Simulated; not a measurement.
# Bands by layer and vacuum level of the (111) face of PbO2 (18-atom slab)

Aim: the bands that angle-resolved photoemission would see on the (111) face of PbO2 (18-atom slab), and the vacuum level. Spin–orbit coupling is left out of the bands unless a step names it.

Calculated with an electronic-structure code; DFT, LDA, plane-wave PAW, default files, scalar-relativistic.

### Step 1. The structure

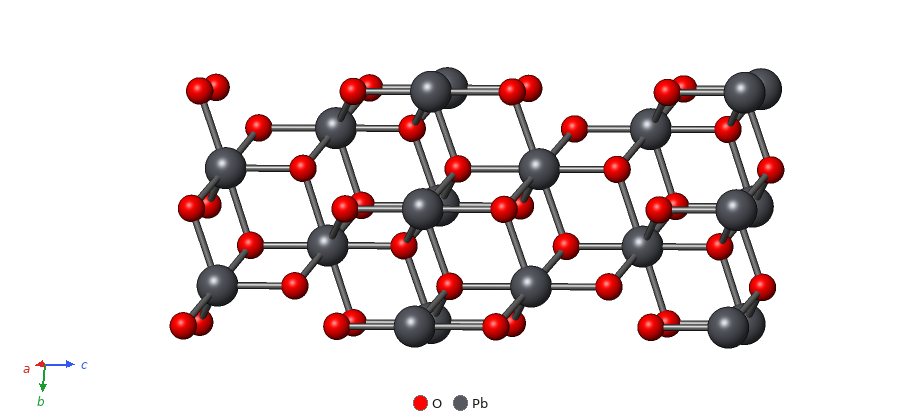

Start, viewed from the side, with the c axis across the page; oxygen red, lead dark grey. 1×2×1 cells are drawn. Bonds to atoms that aren't drawn are left out. Some periodic images of atoms are drawn too.

The cell holds 18 atoms: 12 O and 6 Pb. Cell: a = 3.821 Å, b = 3.821 Å, c = 31.160 Å, α = 90.0°, β = 90.0°, γ = 60.0°. It derives from PbO2. How the cell was made: stoichiometric; both faces alike. Regions: L1, 1 atom (1 O); L2, 1 atom (1 Pb); L3, 1 atom (1 O); mid, 2 atoms (2 O); rest, 13 atoms (8 O and 5 Pb). Vacuum lies along c.

### Step 2. Bands by layer

The main run: bands along the zone's path, each state's share in the top and middle regions, the DOS and the planar potential.

The input, input.yaml:

```yaml
crystal:
  lattice:
    - [3.8211937318, 0.0, 0.0]
    - [1.9105968659, 3.3092508445, 0.0]
    - [0.0, 0.0, 31.159953894]
  atoms:
    - { symbol: O, position: [0.6666666667, 0.6666666667, 0.7640619281] }
    - { symbol: Pb, position: [0.0, 0.0, 0.7399158702] }
    - { symbol: O, position: [0.3333333333, 0.3333333333, 0.7169124006] }
    - { symbol: O, position: [0.0, 0.0, 0.6684828681] }
    - { symbol: Pb, position: [0.3333333333, 0.3333333333, 0.6456104579] }
    - { symbol: O, position: [0.6666666667, 0.6666666667, 0.62198793] }
    - { symbol: O, position: [0.3333333333, 0.3333333333, 0.575096187] }
    - { symbol: Pb, position: [0.6666666667, 0.6666666667, 0.550064124] }
    - { symbol: O, position: [0.0, 0.0, 0.525032062] }
    - { symbol: O, position: [0.6666666667, 0.6666666667, 0.474967938] }
    - { symbol: Pb, position: [0.0, 0.0, 0.449935876] }
    - { symbol: O, position: [0.3333333333, 0.3333333333, 0.424903813] }
    - { symbol: O, position: [0.0, 0.0, 0.37801207] }
    - { symbol: Pb, position: [0.3333333333, 0.3333333333, 0.3543895421] }
    - { symbol: O, position: [0.6666666667, 0.6666666667, 0.3315171319] }
    - { symbol: O, position: [0.3333333333, 0.3333333333, 0.2830875994] }
    - { symbol: Pb, position: [0.6666666667, 0.6666666667, 0.2600841298] }
    - { symbol: O, position: [0.0, 1.0, 0.2359380719] }
kpoints:
  mp_grid: { grid: [12, 12, 1] }
scf:
  occupations: { method: fermi_dirac, width: 0.05 }
  n_extra_bands: 14
hamiltonian:
  xc: lda
  pseudopotentials: { kind: paw }
output:
  forces: true
  write_potential: true
  volumetric_format: []
  dos:
    projected:
      site_lists:
        layer_1: [0]
        layer_2: [1]
        layer_3: [2]
        middle: [8, 9]
        other_layers: [3, 4, 5, 6, 7, 10, 11, 12, 13, 14, 15, 16, 17]
    de: 0.05
    e_range: [-30, 12]
    method: { smearing: { sigma: 0.15, scheme: gaussian } }
  eigenstates:
    kpoints:
      - [-0.33333333, 0.33333333, 0.0]
      - [-0.375, 0.3125, 0.0]
      - [-0.41666667, 0.29166667, 0.0]
      - [-0.45833333, 0.27083333, 0.0]
      - [0.5, 0.25, 0.0]
      - [0.45833333, 0.22916667, 0.0]
      # [... 30 more points ...]
      - [-0.375, 0.25, 0.0]
      - [-0.35416667, 0.29166667, 0.0]
    e_range: [-8.0, 4.0]
    unfold:
      supercell_matrix: [[1, 0, 0], [0, 1, 0], [0, 0, 1]]
      layers:
        axis: 3
        edges: [0.107568, 0.307303, 0.428634, 0.571366, 0.692696, 0.892431]
```

Run with:

```
dft run input.yaml --threads 8 --pin off --max-ram 20480MiB --backend cpu --events-out ev --progress --plain --runs-dir out
```

Numbers of over 12 decimals in the logs are rounded to 6 here.

Log:

```text
scf.n_extra_bands = 14 over 78 filled bands (N_el = 156.0): the run solves 92 bands
Engine: dft, aarch64-unknown-linux-gnu
Pseudopotentials: kind: paw
Pseudopotential: O, paw, valence charge 6, recommended cutoff 420 eV (normal), O.paw
Pseudopotential: Pb, paw, valence charge 14, recommended cutoff 420 eV (normal), Pb.paw
Functional definition: SPW92
  exchange = slater_x
  correlation = pw_c
Crystal: 18 atoms, lattice volume = 394.027 Å³
Basis set: ecut = 420 eV, 7713 PW (Γ)
Bands: 92, of which v1, the nominal top of the filled ones, is band 78 counted from 1 (77 counted from 0)
Symmetry: 12 space group operations
Space group: P-3m1 (ITA 164), of the structure as read, at distance tolerance 7.3e-5 Å
k-points: 19 of 144
Non-local potential: O, projectors of the file, l = 0: 2, l = 1: 2, l = 2: 1
Non-local potential: Pb, projectors of the file, l = 0: 2, l = 1: 2, l = 2: 2, l = 3: 2
PAW form: soft (Blöchl's): semilocal exchange-correlation on the pseudo side does not see the compensation charge
PAW frozen core: O, regenerated for the run's functional, and the local potential with it (the file was generated under x = pbe(κ = 0.804, μ = 0.219515), c = pbe(β = 0.066725))
PAW frozen core: Pb, regenerated for the run's functional, and the local potential with it (the file was generated under x = pbe(κ = 0.804, μ = 0.219515), c = pbe(β = 0.066725))
PAW one-centre angular grid: O, 110 points (default); XC on 64 Gauss nodes
PAW one-centre angular grid: Pb, 590 points (default); XC on 64 Gauss nodes
Initial density: superposition of atomic densities (neutral atoms: chi_scale 0, normalization atom), corrected by the library's trained network
Initial wavefunctions: pseudopotential atomic-orbital guess
Functional: x = slater, c = lda
SCF iter   1: F=—  HF=-76259.658174 eV  |F-HF|=—  |Δ(HF+E_count)|=         —  Δρ=1.48e-2  dr2=1.13e0  ethr=1.77e-3  ⟨swp⟩=8.2  Hψ=8538  notcnv=0  defer=25
preconditioner: auto → LDOS  [metal: Δε(μ)=0.096 eV  Ē_g=14.529 eV  σ=0.050 eV  W_gap=0.44  n_scr=100 (ndim 8)  ℏωp=23.4 eV  f_vac=0.413  D(μ)=4.13/eV (n_scr^D=12)  β→1.0]
SCF iter   2: F=—  HF=-76259.654933 eV  |F-HF|=—  |Δ(HF+E_count)|=   3.24e-3  Δρ=1.62e-2  dr2=7.41e-1  ethr=7.22e-4  ⟨swp⟩=3.0  Hψ=3819  notcnv=0  defer=129
SCF iter   3: F=—  HF=-76259.448488 eV  |F-HF|=—  |Δ(HF+E_count)|=   2.06e-1  Δρ=1.83e-3  dr2=2.45e-2  ethr=4.75e-4  ⟨swp⟩=2.9  Hψ=3333  notcnv=0  defer=129
SCF iter   4: F=—  HF=-76259.446736 eV  |F-HF|=—  |Δ(HF+E_count)|=   1.75e-3  Δρ=1.03e-3  dr2=6.24e-3  ethr=1.57e-5  ⟨swp⟩=3.0  Hψ=3770  notcnv=0  defer=128
SCF iter   5: F=—  HF=-76259.446393 eV  |F-HF|=—  |Δ(HF+E_count)|=   3.44e-4  Δρ=2.08e-4  dr2=4.53e-4  ethr=4.00e-6  ⟨swp⟩=2.0  Hψ=2220  notcnv=0  defer=128
SCF iter   6: F=—  HF=-76259.446460 eV  |F-HF|=—  |Δ(HF+E_count)|=   6.71e-5  Δρ=7.17e-5  dr2=4.61e-5  ethr=2.90e-7  ⟨swp⟩=2.0  Hψ=2313  notcnv=0  defer=128
SCF iter   7: F=—  HF=-76259.446787 eV  |F-HF|=—  |Δ(HF+E_count)|=   3.27e-4  Δρ=2.10e-5  dr2=2.24e-6  ethr=2.95e-8  ⟨swp⟩=2.2  Hψ=2788  notcnv=0  defer=128
SCF iter   8: F=—  HF=-76259.446787 eV  |F-HF|=—  |Δ(HF+E_count)|=   2.98e-8  Δρ=7.78e-6  dr2=2.10e-7  ethr=1.43e-9  ⟨swp⟩=2.1  Hψ=3019  notcnv=0  defer=128
SCF iter   9: F=-76259.446787 eV  HF=-76259.446787 eV  |F-HF|=3.13e-8  |Δ(HF+E_count)|=   4.94e-8  Δρ=2.52e-6  dr2=5.20e-8  ethr=6.41e-11  ⟨swp⟩=24.5  Hψ=18736  notcnv=0
SCF 1 converged in 9 iterations: F = -76259.446787 eV  dr2 = 5.20e-8
  greatest PAW one-centre occupation: 0.987 electrons in one spin orbital (limit 2), on the Pb atom at site 13 (counted from 0), in its partial waves of l = 2
NSCF: frozen V_eff on 38 k-points
WARN: The output density's exchange-correlation potential varies sharply where the density is thin. Do not read a vacuum level from v_tot or v_xc, or from such a field of the output density. On a cell that repeats whose density bears no net charge and no dipole along the vacuum's axis use v_es (v_loc + v_h of the components); under efield.dipole_correction with no amplitude use v_es + v_field, which holds any externa [...]
SCF converged after 9 iterations
Free energy (F): -76259.446787 eV
Harris-Foulkes:  -76259.446787 eV  (|F-HF|=3.13e-8)
Internal energy: -76259.412368 eV  (E = F + TS)
E sigma→0 (E₀):  -76259.429578 eV
Entropy (-TS):   -0.034419 eV (-1.912 meV/atom)
Fermi energy:    2.730669 eV
--- Per-component energies (eV) ---
  E_band       = -1101.050998
  E_kinetic    = 3823.434306
  E_local      = -172397.809717  (includes V_loc(G=0)·N_el)
  E_nonlocal   = 2752.423634
  E_hartree    = 84580.941333
  E_xc         = -2155.464578
  E_vxc        = -1886.414888  (∫ρ·V_xc dr)
  E_paw        = -62438.824365  (= ΣΔE_a)
  E_vpaw       = -2554.558528  (= ΣTr[D̂ρ^β])
  E_aug_tail   = 0.029487  (compensation charges beyond the density's cutoff)
  E_ewald      = 69575.160755
  E_core_change = 0.696776  (= ΣΔE_core)
  E_smearing   = -0.034419  (= −TS)
  E_closure    = -0.000000  (closes the sum)
  Σ components = -76259.446787   (vs F -76259.446787, Δ=0.00e0)
--- Forces (eV/Å), atoms counted from 1 ---
  atom   1  O      0.00000000    -0.00000000     0.00366899
  atom   2  Pb    -0.00000000    -0.00000000     0.00324216
  atom   3  O      0.00000000     0.00000000    -0.00544110
  atom   4  O      0.00000000    -0.00000000    -0.01352749
  atom   5  Pb     0.00000000    -0.00000000     0.02169917
  atom   6  O      0.00000000     0.00000000     0.00202462
  atom   7  O     -0.00000000    -0.00000000    -0.57402738
  atom   8  Pb    -0.00000000     0.00000000    -0.30370486
  atom   9  O      0.00000000     0.00000000    -0.02221069
  atom  10  O      0.00000000    -0.00000000     0.02221069
  atom  11  Pb     0.00000000    -0.00000000     0.30370486
  atom  12  O      0.00000000     0.00000000     0.57402738
  atom  13  O      0.00000000    -0.00000000    -0.00202462
  atom  14  Pb     0.00000000     0.00000000    -0.02169917
  atom  15  O      0.00000000     0.00000000     0.01352749
  atom  16  O     -0.00000000    -0.00000000     0.00544110
  atom  17  Pb    -0.00000000     0.00000000    -0.00324216
  atom  18  O      0.00000000     0.00000000    -0.00366899
  max |Σ_I F_I| component: 7.40e-17 eV/Å
--- Band table (eV; the first three rows and the last of 19) ---
  k-point 0: bands = [... 74 lower, 1.4885, 1.5174, 1.5174, 1.8217, 1.9897, 2.1196, 2.9714, 4.0515, ... 10 higher]
  k-point 1: bands = [... 74 lower, 1.7207, 1.7210, 1.8537, 1.9121, 2.2470, 2.4582, 3.0910, 4.0845, ... 10 higher]
  k-point 2: bands = [... 74 lower, 1.9675, 1.9760, 2.0627, 2.1277, 2.9948, 3.1529, 3.4880, 4.2159, ... 10 higher]
  k-point 18: bands = [... 74 lower, 2.4470, 2.4470, 2.6085, 2.6085, 4.8783, 4.8783, 4.9405, 4.9405, ... 10 higher]
```

Wall time 38 s (8 threads of Arm Neoverse N1, shared host); peak memory 2.2 GiB.

Reading the cycles: dr2 is the Hartree energy of the density residual (eV), the measure of convergence; HF is the Harris–Foulkes estimate of the energy, which meets the free energy F at convergence.

Numbers from this step:

* free energy: -76259.4468 eV
* energy at zero smearing: -76259.4296 eV
* smearing term TS: 0.03442 eV
* Fermi energy: 2.731 eV
* symmetry operations: 12
* zero of energy: Fermi level
* share of occupied states in no projected shell: 0.0043 of the occupied states in the window
* DOS at the Fermi level: 4.577 states/eV/cell
* work function, upper face: 7.039 eV
* work function, lower face: 7.039 eV

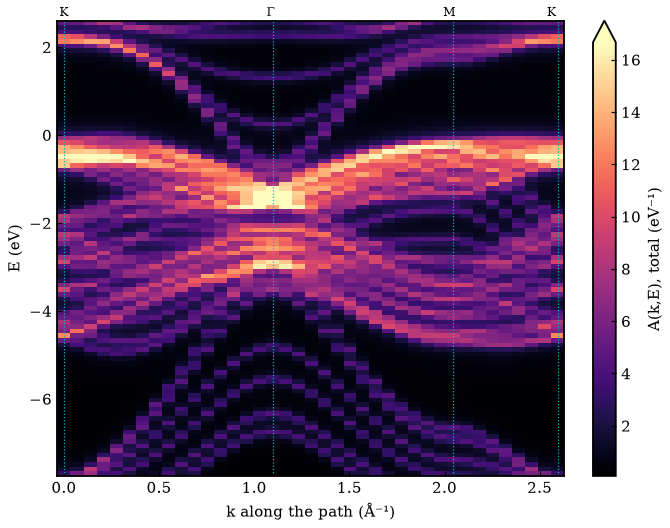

A(k,E), total over k along the path and E. Zero: Fermi level.

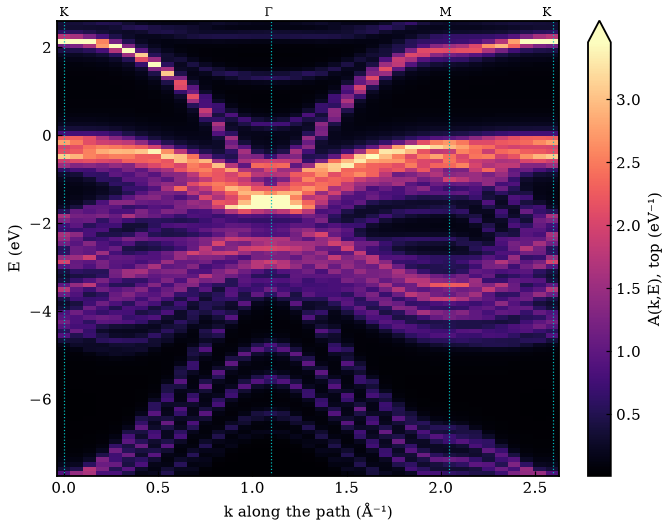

A(k,E), top over k along the path and E. Zero: Fermi level.

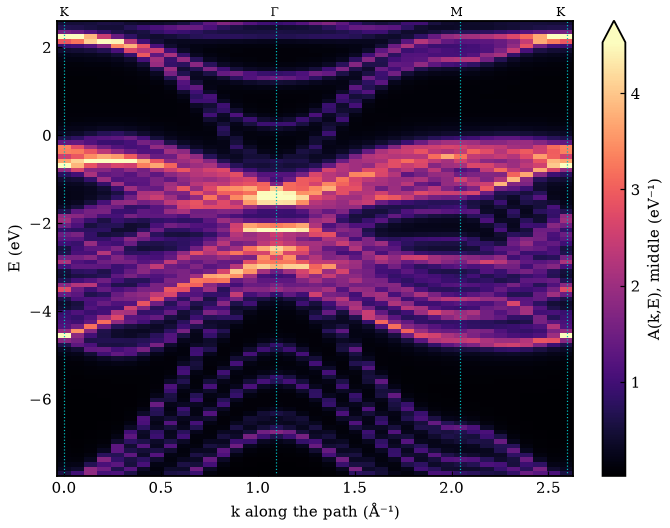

A(k,E), middle over k along the path and E. Zero: Fermi level.

Peaks of A(k,E) at the labelled points: for each region the eleven nearest the zero at most, each over 6 % of that point's highest, and the highest may be left out; weight and spread sum the levels within three half widths or 0.3 eV, so near peaks share levels. Peaks of the spectral function, the first 40 of 96 rows:

```
point  weight on  E (eV)  A (1/eV)  weight near the peak  rms spread of levels (eV)
    K      total   -3.48     10.24                     3                      0.044
    K      total   -2.84     10.68                     3                      0.039
    K      total    -2.3     9.875                     4                      0.159
    K      total   -1.88     9.756                     3                      0.061
    K      total   -0.66     15.82                     7                      0.095
    K      total   -0.52     16.53                    10                      0.148
    K      total   -0.48     16.53                    10                      0.148
    K      total    -0.3     14.76                     9                      0.152
    K      total   -0.14     11.09                     5                      0.094
    K      total    2.18     14.14                     4                      0.031
    K      total    2.62     8.396                     2                      0.007
    K        top   -4.56     0.878                 0.477                      0.135
    K        top   -4.28     1.358                 0.702                      0.183
    K        top    -4.1     1.132                 0.513                      0.101
    K        top   -3.52     1.716                 0.549                      0.047
    K        top   -2.86     2.079                 0.612                      0.041
    K        top    -2.3     1.878                 0.689                      0.135
    K        top   -1.88     1.829                 0.499                      0.051
    K        top   -0.46       3.2                 1.284                      0.122
    K        top   -0.12     3.408                 0.981                      0.067
    K        top    2.14     3.723                 0.942                      0.006
    K        top    2.62     0.508                 0.101                      0.007
    K     middle    -4.3     1.259                 1.535                      0.175
    K     middle    -4.1     1.163                 0.394                      0.101
    K     middle   -3.48     2.947                 0.867                      0.044
    K     middle   -2.86     2.261                 0.661                      0.041
    K     middle    -2.3     1.651                 0.835                      0.177
    K     middle   -1.98     2.098                 0.774                      0.064
    K     middle   -1.88     2.192                 0.774                      0.064
    K     middle   -0.68     5.765                 1.657                       0.06
    K     middle   -0.32     3.812                 1.385                      0.106
    K     middle     2.2     5.553                 1.414                      0.006
    K     middle    2.62     0.569                  0.09                      0.007
    Γ      total   -2.58     13.55                     8                      0.182
    Γ      total    -2.4      13.1                     7                      0.165
    Γ      total   -2.14     12.29                     5                      0.128
    Γ      total   -1.48     26.53                    14                      0.131
    Γ      total   -1.24     20.78                    10                      0.105
    Γ      total    -0.9     6.876                     3                      0.122
    Γ      total   -0.74     6.869                     3                      0.122
```

The DOS has structure finer than the step of the table below, so its rows give means over 2 eV, whole bins alone (the curve runs from -20.4 to 6.67 eV). Peaks (eV: height): total -17.6: 21.8, -15.3: 103, -0.5: 25.9; O 2p -2.9: 12.2, -0.5: 25.1, 2.1: 5.51; Pb 6s -17.8: 0.871, -8.1: 3.26, 2.1: 3.47, 2.6: 3.67; Pb 6p -17.5: 2.06, -3.0: 2.22, 5.8: 3.27, 6.4: 5.19; O 2s -17.6: 12.8, -16.7: 6.63, -14.0: 6.01.

Table of DOS by E, zero at the Fermi level; means over each step; values in states/eV/cell:

```
E (eV)    total    O 2p   Pb 6s    Pb 6p    O 2s    Pb 5d
   -18     8.98  0.0558   0.343    0.931    5.38     2.24
   -16     24.4   0.316  0.0423    0.300    1.91     21.8
   -14     8.65  0.0904  0.0702    0.215    2.69     5.56
   -12   2.2e-4       0       0        0  9.6e-5   1.2e-4
   -10        0       0       0        0       0        0
    -8     3.61    1.50    1.93  0.00680   0.153   0.0188
    -6     2.10   0.832    1.01   0.0185   0.227  0.00494
    -4     9.66    7.32   0.176     1.69   0.272    0.103
    -2     10.8    9.42  0.0544    0.855   0.190    0.145
     0     10.4    9.92   0.155    0.109  0.0518    0.102
     2     5.40    3.16    1.97   0.0700  0.0778  0.00858
     4  0.00116  6.6e-4  4.4e-4   3.1e-5  1.3e-5        0
```

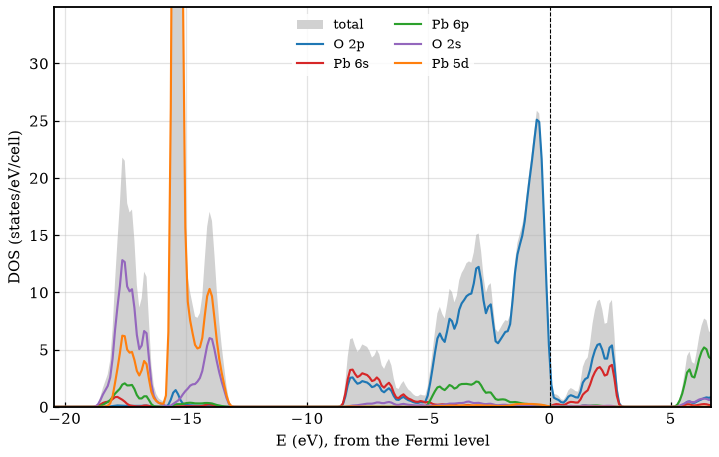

DOS, plotted against E. The peaks of deep states run off the scale.

Sums over each group's atoms; a table of it gives point samples, which can step over narrow peaks. The DOS of the group by E, zero at the Fermi level; 7 of 14 lines; values in states/eV:

```
E (eV)  other layers: O 2p  middle: O 2p  other layers: Pb 6s  layer 1: O 2p  layer 3: O 2p  other layers: Pb 6p  other layers: O 2s
 -20.0                   0             0                    0              0              0                    0                   0
 -17.5              0.0629        0.0146                0.327        0.00763        0.00552                 1.76                8.61
 -15.0               0.145        0.0265               0.0494         0.0140         0.0200                0.267               0.828
 -12.5                   0             0                    0              0              0                    0                   0
 -10.0                   0             0                    0              0              0                    0                   0
  -7.5                1.34         0.335                 2.10          0.144          0.225               0.0103               0.187
  -5.0               0.968         0.318                0.338         0.0327         0.0771                0.326              0.0842
  -2.5                5.73          1.29               0.0564          0.679          0.638                0.958               0.155
   0.0                3.33         0.542               0.0573          0.575          0.406               0.0254              0.0152
   2.5                3.77         0.441                 3.07         0.0757          0.349               0.0247              0.0716
   5.0              4.6e-5             0               1.2e-4         1.6e-5         7.5e-6              0.00142              2.2e-4
```

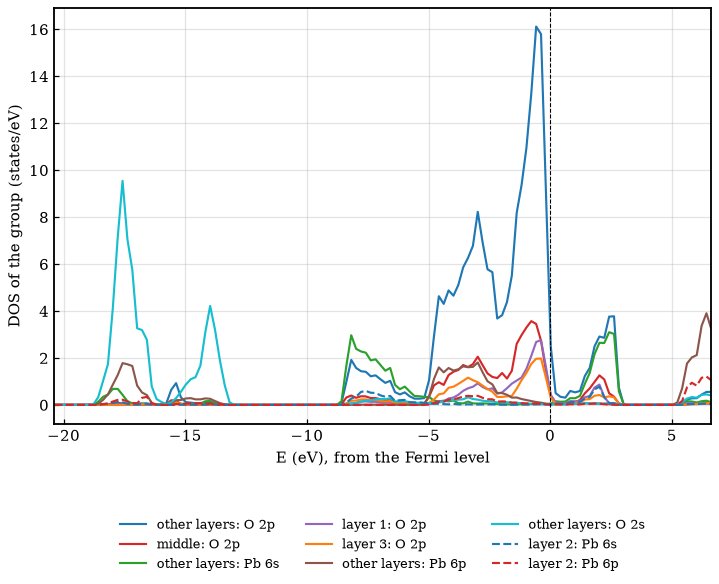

DOS of the group, plotted against E.

Simulated valence spectra by photon energy, shown to 13 eV, since a deeper line would dwarf them at some energies; the 100 % can be that line's tail at the edge; this run's widths, added to any smearing of the DOS itself: Gaussian 0.15 eV, Lorentzian 0.2 eV plus 0.05 an eV of depth. Table of intensity by binding energy, zero at the Fermi level; values in % of the maximum within 13 eV:

```
binding energy (eV)  21.2 eV  100 eV  1486.7 eV  2150 eV  5414.7 eV
                  0     30.7    31.0       9.09     7.12       5.82
                  2     33.9    32.6       15.3     13.1       13.1
                  4     34.5    31.9       20.3     18.5       21.4
                  6     5.65    6.61       13.0     12.9       17.2
                  8     8.89    9.39       21.8     22.4       32.7
                 10    0.606    2.84       15.1     15.2       15.7
                 12        -    6.70       41.0     41.1       41.4
```

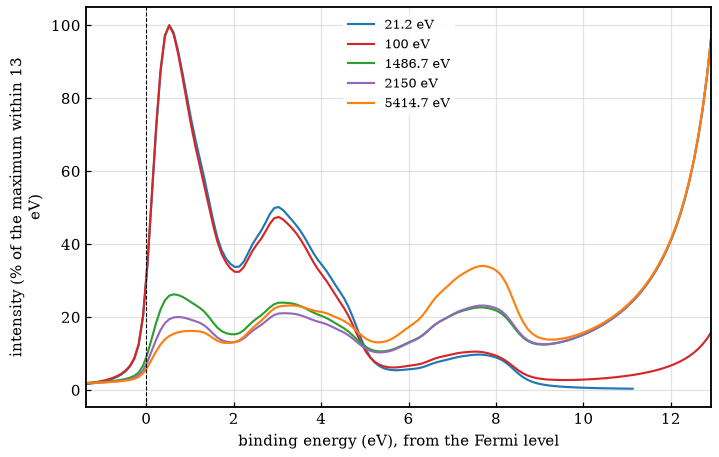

Intensity against binding energy.

Maxima picked by a test of local sharpness, so broad peaks and shoulders can be missing; peaks within 0.45 eV of a curve's cut are left out. Valence peaks, by row:

```
photon energy (eV)  binding energy (eV)  height (% of the maximum within 13 eV)  main shell  its share (%)
              21.2                  7.6                                   9.703        O 2p          87.16
              21.2                    3                                   50.25        O 2p          93.73
              21.2                 0.55                                     100        O 2p          99.55
               100                 15.3                                   156.7       Pb 5d          94.49
               100                    3                                   47.48        O 2p          94.01
               100                  0.5                                     100        O 2p          98.31
              1487                15.35                                    1095       Pb 5d          98.44
              1487                 7.65                                   22.65       Pb 6s          51.62
              1487                  3.1                                   23.96       Pb 5d          31.07
              1487                 0.65                                   26.22        O 2p          52.68
              2150                15.35                                    1115       Pb 5d          98.81
              2150                  7.7                                   23.15       Pb 6s           56.9
              2150                  3.1                                   21.03       Pb 5d          36.23
              2150                  0.7                                      20       Pb 5d          54.29
              5415                15.35                                    1135       Pb 5d          99.12
              5415                  7.7                                   34.01       Pb 6s          73.28
              5415                 3.35                                   23.17       Pb 6p          47.35
              5415                    1                                   16.17       Pb 5d          70.59
```

(Continued in part 2 of 2.)

[Logs are printed without paths, hosts, clocks, repeated set-up lines and the standing remarks that a program may print on its own settings, such as how far it seeks lower states.]

[Hosts, paths, dates, database ids (printed as entryN), source tags and the programs' standing remarks are cut or masked in the printed files.]

[Maps of the electrostatic potential energy from the program leave out the sawtooth potential of an applied field or a dipole correction, so their vacuum need not be flat; work functions include it.]
